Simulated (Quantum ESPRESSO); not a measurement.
# LiBr (Fm-3m): phonons against volume

Wanted: mode Grüneisen parameters of LiBr and a free-energy fit over volumes.

What experiment has found for this phase:
- volume expansion coefficient 149.4 1e-6/K and heat capacity C_P per formula unit 48.9 J/mol/K near room temperature (given in “High-Throughput Prediction of Finite-Temperature Properties using the Quasi-Harmonic Approximation”, 2016, arXiv:1603.06924)
- volume expansion coefficient 146.7 1e-6/K near room temperature (given in “Descriptors for thermal expansion in solids”, 2017, arXiv:1701.03966)

Method: DFT LDA, scalar-relativistic, plane waves, PseudoDojo norm-conserving pseudopotentials, in Quantum ESPRESSO 7.5.

## (1) The structure

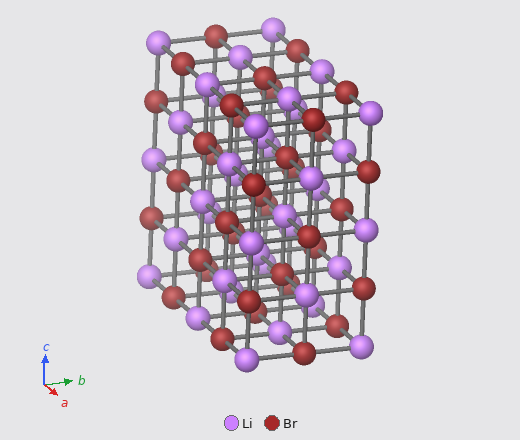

The cell as given, slightly off an axis (lithium purple, bromine red). 2×1×2 cells are drawn. This picture shows the conventional cell, with its axes. Some periodic images of atoms are drawn too.

## (2) Probe on a coarse mesh

Before spending time, one coarse run tells the gap and the pressure of the starting cell.

The input, probe.in:

```
 &control
    calculation='scf',
    prefix='x',
    outdir='./tmp',
    pseudo_dir='./pseudo',
    tprnfor=.true.,
    tstress=.true.,
    verbosity='high',
 /
 &system
    ibrav=0,
    nat=2,
    ntyp=2,
    ecutwfc=74.0,
    occupations='smearing',
    smearing='gaussian',
    degauss=0.01,
 /
 &electrons
    conv_thr=1.0d-07,
    mixing_beta=0.7,
    electron_maxstep=100,
 /
ATOMIC_SPECIES
 Li      6.9400  Li.upf
 Br     79.9040  Br.upf
CELL_PARAMETERS angstrom
     0.000000000    2.750650000    2.750650000
     2.750650000    0.000000000    2.750650000
     2.750650000    2.750650000    0.000000000
ATOMIC_POSITIONS crystal
 Li     0.000000000   0.000000000   0.000000000
 Br     0.500000000   0.500000000   0.500000000
K_POINTS automatic
 6 6 6 0 0 0
```

Command:

```bash
$ OMP_NUM_THREADS=1 mpirun -n 8 pw.x -nk 8 -in probe.in > probe.out
```

What it wrote:

```text
Program PWSCF v.7.5

     This program is part of the open-source Quantum ESPRESSO suite
     for quantum simulation of materials; please cite
         "P. Giannozzi et al., J. Phys.:Condens. Matter 21 395502 (2009);
         "P. Giannozzi et al., J. Phys.:Condens. Matter 29 465901 (2017);
         "P. Giannozzi et al., J. Chem. Phys. 152 154105 (2020);
     in publications or presentations arising from this work. More details at

     Message from routine setup:
     using ibrav=0 with symmetry is DISCOURAGED, use correct ibrav instead

     G-vector sticks info
     --------------------
     sticks:   dense  smooth     PW     G-vecs:    dense   smooth      PW
     Sum        1099    1099    313                24045    24045    3839

     Using Slab Decomposition

     bravais-lattice index     =            0
     lattice parameter (alat)  =       7.3510  a.u.
     unit-cell volume          =     280.8876 (a.u.)^3
     number of atoms/cell      =            2
     number of atomic types    =            2
     number of electrons       =        10.00
     number of Kohn-Sham states=            9
     kinetic-energy cutoff     =      74.0000  Ry
     charge density cutoff     =     296.0000  Ry
     scf convergence threshold =      1.0E-07
     mixing beta               =       0.7000
     number of iterations used =            8  plain     mixing
     Exchange-correlation= SLA  PW   NOGX NOGC
                           (   1   4   0   0   0   0   0)

     celldm(1)=   7.351047  celldm(2)=   0.000000  celldm(3)=   0.000000
     celldm(4)=   0.000000  celldm(5)=   0.000000  celldm(6)=   0.000000

     crystal axes: (cart. coord. in units of alat)
               a(1) = (   0.000000   0.707107   0.707107 )
               a(2) = (   0.707107   0.000000   0.707107 )
               a(3) = (   0.707107   0.707107   0.000000 )

     reciprocal axes: (cart. coord. in units 2 pi/alat)
               b(1) = ( -0.707107  0.707107  0.707107 )
               b(2) = (  0.707107 -0.707107  0.707107 )
               b(3) = (  0.707107  0.707107 -0.707107 )

     PseudoPot. # 1 for Li read from file:
     ./pseudo/Li.upf
     Pseudo is Norm-conserving, Zval =  3.0
     Using radial grid of 1944 points,  4 beta functions with:
                l(1) =   0
                l(2) =   0
                l(3) =   1
                l(4) =   1

     PseudoPot. # 2 for Br read from file:
     ./pseudo/Br.upf
     Pseudo is Norm-conserving + core correction, Zval =  7.0
     Using radial grid of 1084 points,  6 beta functions with:
                l(1) =   0
                l(2) =   0
                l(3) =   1
                l(4) =   1
                l(5) =   2
                l(6) =   2

     atomic species   valence    mass     pseudopotential
     Li                3.00     6.94000     Li( 1.00)
     Br                7.00    79.90400     Br( 1.00)

     48 Sym. Ops., with inversion, found

                                    s                        frac. trans.

      isym =  1     identity

 cryst.   s( 1) = (     1          0          0      )
                  (     0          1          0      )
                  (     0          0          1      )

 cart.    s( 1) = (  1.0000000 -0.0000000  0.0000000 )
                  ( -0.0000000  1.0000000  0.0000000 )
                  ( -0.0000000  0.0000000  1.0000000 )

      isym =  2     180 deg rotation - cart. axis [0,0,1]

 cryst.   s( 2) = (     0          1         -1      )
                  (     1          0         -1      )
                  (     0          0         -1      )

 cart.    s( 2) = ( -1.0000000  0.0000000  0.0000000 )
                  (  0.0000000 -1.0000000  0.0000000 )
                  (  0.0000000 -0.0000000  1.0000000 )

      isym =  3     180 deg rotation - cart. axis [0,1,0]

 cryst.   s( 3) = (     0         -1          1      )
                  (     0         -1          0      )
                  (     1         -1          0      )

 cart.    s( 3) = ( -1.0000000 -0.0000000 -0.0000000 )
                  (  0.0000000  1.0000000 -0.0000000 )
                  (  0.0000000  0.0000000 -1.0000000 )

      isym =  4     180 deg rotation - cart. axis [1,0,0]

 cryst.   s( 4) = (    -1          0          0      )
                  (    -1          0          1      )
                  (    -1          1          0      )

 cart.    s( 4) = (  1.0000000  0.0000000 -0.0000000 )
                  ( -0.0000000 -1.0000000 -0.0000000 )
                  ( -0.0000000 -0.0000000 -1.0000000 )

      isym =  5     180 deg rotation - cart. axis [1,1,0]

 cryst.   s( 5) = (    -1          0          1      )
[...]
cart.    s( 5) = ( -0.0000000  1.0000000 -0.0000000 )
[...]
isym =  6     180 deg rotation - cart. axis [1,-1,0]

 cryst.   s( 6) = (     0         -1          0      )
[...]
cart.    s( 6) = (  0.0000000 -1.0000000 -0.0000000 )
[...]
isym =  7      90 deg rotation - cart. axis [0,0,-1]

 cryst.   s( 7) = (     0          1          0      )
[...]
cart.    s( 7) = (  0.0000000  1.0000000  0.0000000 )
[...]
isym =  8      90 deg rotation - cart. axis [0,0,1]

 cryst.   s( 8) = (     1          0         -1      )
[...]
cart.    s( 8) = ( -0.0000000 -1.0000000  0.0000000 )
[...]
isym =  9     180 deg rotation - cart. axis [1,0,1]

 cryst.   s( 9) = (    -1          1          0      )
[...]
cart.    s( 9) = (  0.0000000  0.0000000  1.0000000 )
[...]
isym = 10     180 deg rotation - cart. axis [-1,0,1]

 cryst.   s(10) = (     0          0         -1      )
[...]
cart.    s(10) = ( -0.0000000  0.0000000 -1.0000000 )
[...]
isym = 11      90 deg rotation - cart. axis [0,1,0]

 cryst.   s(11) = (     0          0          1      )
[...]
cart.    s(11) = ( -0.0000000 -0.0000000  1.0000000 )
[...]
isym = 12      90 deg rotation - cart. axis [0,-1,0]

 cryst.   s(12) = (     1         -1          0      )
[...]
cart.    s(12) = (  0.0000000 -0.0000000 -1.0000000 )
[...]
isym = 13     180 deg rotation - cart. axis [0,1,1]

 cryst.   s(13) = (     1          0          0      )
[...]
cart.    s(13) = ( -1.0000000  0.0000000 -0.0000000 )
[...]
isym = 14     180 deg rotation - cart. axis [0,1,-1]

[...]
11.5459

     occupation numbers
     1.0000   1.0000   1.0000   1.0000   1.0000   0.0000   0.0000   0.0000
     0.0000

          k = 0.2357 0.2357-0.2357 (  2992 PWs)   bands (ev):

   -41.5389 -11.3890  -0.5884   1.5640   1.5640   7.3605  10.1727  10.1727
    12.0754

     occupation numbers
     1.0000   1.0000   1.0000   1.0000   1.0000   0.0000   0.0000   0.0000
     0.0000

          k =-0.3536-0.3536 0.3536 (  2998 PWs)   bands (ev):

   -41.5386 -11.2622  -1.1633   1.5042   1.5042   7.1199   9.6778   9.6778
    13.2927

     occupation numbers
     1.0000   1.0000   1.0000   1.0000   1.0000   0.0000   0.0000   0.0000
     0.0000

          k = 0.2357 0.0000-0.0000 (  2990 PWs)   bands (ev):

   -41.5394 -11.5850   0.8671   1.4365   1.4365   7.7618  10.6617  10.6673
    12.2459

     occupation numbers
     1.0000   1.0000   1.0000   1.0000   1.0000   0.0000   0.0000   0.0000
     0.0000

          k = 0.3536 0.1179-0.1179 (  3008 PWs)   bands (ev):

   -41.5389 -11.3874  -0.2199   1.1862   1.2216   8.4667   9.7052  10.5091
    11.5499

     occupation numbers
     1.0000   1.0000   1.0000   1.0000   1.0000   0.0000   0.0000   0.0000
     0.0000

          k =-0.2357-0.4714 0.4714 (  3033 PWs)   bands (ev):

   -41.5385 -11.2166  -0.9510   0.8122   1.2437   8.1046   9.5507  10.5051
    12.2965

     occupation numbers
     1.0000   1.0000   1.0000   1.0000   1.0000   0.0000   0.0000   0.0000
     0.0000

          k =-0.1179-0.3536 0.3536 (  3025 PWs)   bands (ev):

   -41.5386 -11.2612  -0.7476   0.6596   1.4827   8.1220  10.0533  10.1371
    11.9569

     occupation numbers
     1.0000   1.0000   1.0000   1.0000   1.0000   0.0000   0.0000   0.0000
     0.0000

          k = 0.0000-0.2357 0.2357 (  3000 PWs)   bands (ev):

[...]
occupation numbers
[...]
k = 0.4714 0.0000-0.0000 (  3042 PWs)   bands (ev):

[...]
occupation numbers
[...]
k =-0.1179-0.5893 0.5893 (  3023 PWs)   bands (ev):

[...]
occupation numbers
[...]
k =-0.0000-0.4714 0.4714 (  3024 PWs)   bands (ev):

[...]
occupation numbers
[...]
k =-0.7071 0.0000 0.0000 (  3026 PWs)   bands (ev):

   -41.5382 -11.0704  -1.1778   0.6056   0.6056   7.8412   8.6879  13.1085
    13.9121

     occupation numbers
     1.0000   1.0000   1.0000   1.0000   1.0000   0.0000   0.0000   0.0000
     0.0000

          k =-0.2357-0.4714 0.7071 (  3021 PWs)   bands (ev):

   -41.5385 -11.2150  -0.5790   0.3369   1.0958   9.1190   9.6241  10.1637
    12.0467

     occupation numbers
     1.0000   1.0000   1.0000   1.0000   1.0000   0.0000   0.0000   0.0000
     0.0000

          k =-0.1179-0.3536 0.5893 (  3032 PWs)   bands (ev):

   -41.5383 -11.1239  -0.6925  -0.0406   0.9191   9.2042   9.4944  11.2591
    11.6687

     occupation numbers
     1.0000   1.0000   1.0000   1.0000   1.0000   0.0000   0.0000   0.0000
     0.0000

          k =-0.7071 0.2357 0.0000 (  3022 PWs)   bands (ev):

   -41.5382 -11.0743  -0.8241   0.0411   0.6071   8.7446   9.8978  11.3347
    12.0868

     occupation numbers
     1.0000   1.0000   1.0000   1.0000   1.0000   0.0000   0.0000   0.0000
     0.0000

     the Fermi energy is     4.3652 ev

!    total energy              =     -46.02896098 Ry
     estimated scf accuracy    <       0.00000007 Ry
     smearing contrib. (-TS)   =      -0.00000000 Ry
     internal energy E=F+TS    =     -46.02896098 Ry

     The total energy is F=E-TS. E is the sum of the following terms:
     one-electron contribution =      -8.94936697 Ry
     hartree contribution      =       6.47508372 Ry
     xc contribution           =     -13.57273557 Ry
     ewald contribution        =     -29.98194216 Ry

     convergence has been achieved in   5 iterations

     Forces acting on atoms (cartesian axes, Ry/au):

     atom    1 type  1   force =    -0.00000000   -0.00000000    0.00000000
     atom    2 type  2   force =     0.00000000    0.00000000    0.00000000
     The non-local contrib.  to forces
     atom    1 type  1   force =     0.00000000   -0.00000000    0.00000000
     atom    2 type  2   force =    -0.00000000   -0.00000000    0.00000000
     The ionic contribution  to forces
     atom    1 type  1   force =    -0.00000000   -0.00000000   -0.00000000
     atom    2 type  2   force =    -0.00000000    0.00000000   -0.00000000
     The local contribution  to forces
     atom    1 type  1   force =     0.00000000   -0.00000000   -0.00000000
     atom    2 type  2   force =     0.00000000    0.00000000    0.00000000
     The core correction contribution to forces
     atom    1 type  1   force =     0.00000000    0.00000000    0.00000000
     atom    2 type  2   force =     0.00000000   -0.00000000    0.00000000
     The Hubbard contrib.    to forces
     atom    1 type  1   force =     0.00000000    0.00000000    0.00000000
     atom    2 type  2   force =     0.00000000    0.00000000    0.00000000
     The SCF correction term to forces
     atom    1 type  1   force =     0.00000000    0.00000000    0.00000000
     atom    2 type  2   force =    -0.00000000   -0.00000000   -0.00000000

     Total force =     0.000000     Total SCF correction =     0.000000

     Computing stress (Cartesian axis) and pressure

          total   stress  (Ry/bohr**3)                   (kbar)     P=      -28.36
  -0.00019275   0.00000000   0.00000000          -28.36        0.00        0.00
   0.00000000  -0.00019275  -0.00000000            0.00      -28.36       -0.00
   0.00000000  -0.00000000  -0.00019275            0.00       -0.00      -28.36

     kinetic stress (kbar)   6635.24      0.00      0.00
                                0.00   6635.24      0.00
                                0.00      0.00   6635.24

     local   stress (kbar)  -1830.85     -0.00     -0.00
                               -0.00  -1830.85     -0.00
                               -0.00     -0.00  -1830.85

     nonloc. stress (kbar)   1031.48     -0.00     -0.00
                               -0.00   1031.48     -0.00
                               -0.00     -0.00   1031.48

     hartree stress (kbar)   1130.37     -0.00      0.00
                               -0.00   1130.37      0.00
                                0.00      0.00   1130.37

     exc-cor stress (kbar)   1046.06      0.00      0.00
                                0.00   1046.06      0.00
                                0.00      0.00   1046.06

     corecor stress (kbar)  -2806.66      0.00      0.00
                                0.00  -2806.66     -0.00
                                0.00     -0.00  -2806.66

     ewald   stress (kbar)  -5234.00     -0.00      0.00
                               -0.00  -5234.00      0.00
                                0.00      0.00  -5234.00

     hubbard stress (kbar)      0.00      0.00      0.00
                                0.00      0.00      0.00
                                0.00      0.00      0.00

     DFT-D   stress (kbar)      0.00      0.00      0.00
[...]
XDM     stress (kbar)      0.00      0.00      0.00
[...]
dft-nl  stress (kbar)      0.00      0.00      0.00
                                0.00      0.00      0.00
                                0.00      0.00      0.00

     TS-vdW  stress (kbar)      0.00      0.00      0.00
                                0.00      0.00      0.00
                                0.00      0.00      0.00

     MDB     stress (kbar)      0.00      0.00      0.00
                                0.00      0.00      0.00
                                0.00      0.00      0.00

     3D-RISM stress (kbar)      0.00      0.00      0.00
                                0.00      0.00      0.00
                                0.00      0.00      0.00

     Writing all to output data dir ./tmp/x.save/ :
     XML data file, charge density, pseudopotentials, collected wavefunctions

   JOB DONE.
```

It took 2 s on 8 MPI ranks of Arm Neoverse V1, shared host.

This step gave:

- volume per atom: 20.81 Å³
- pressure: -2.836 GPa
- gap on the k-mesh: 4.643 eV

The start is under -2.8 GPa at this level and looks like an insulator or semiconductor on this mesh.

[end of part 1 of 8]

[Logs are printed without paths, hosts, clocks, repeated set-up lines and the standing remarks that a program may print on its own settings, such as how far it seeks lower states.]

[Hosts, paths, dates, database ids (printed as entryN), source tags and the programs' standing remarks are cut or masked in the printed files.]

[A step with changed settings may run another functional than the one named; its input shows which.]

[Of the runs on displaced cells, only some may be shown.]
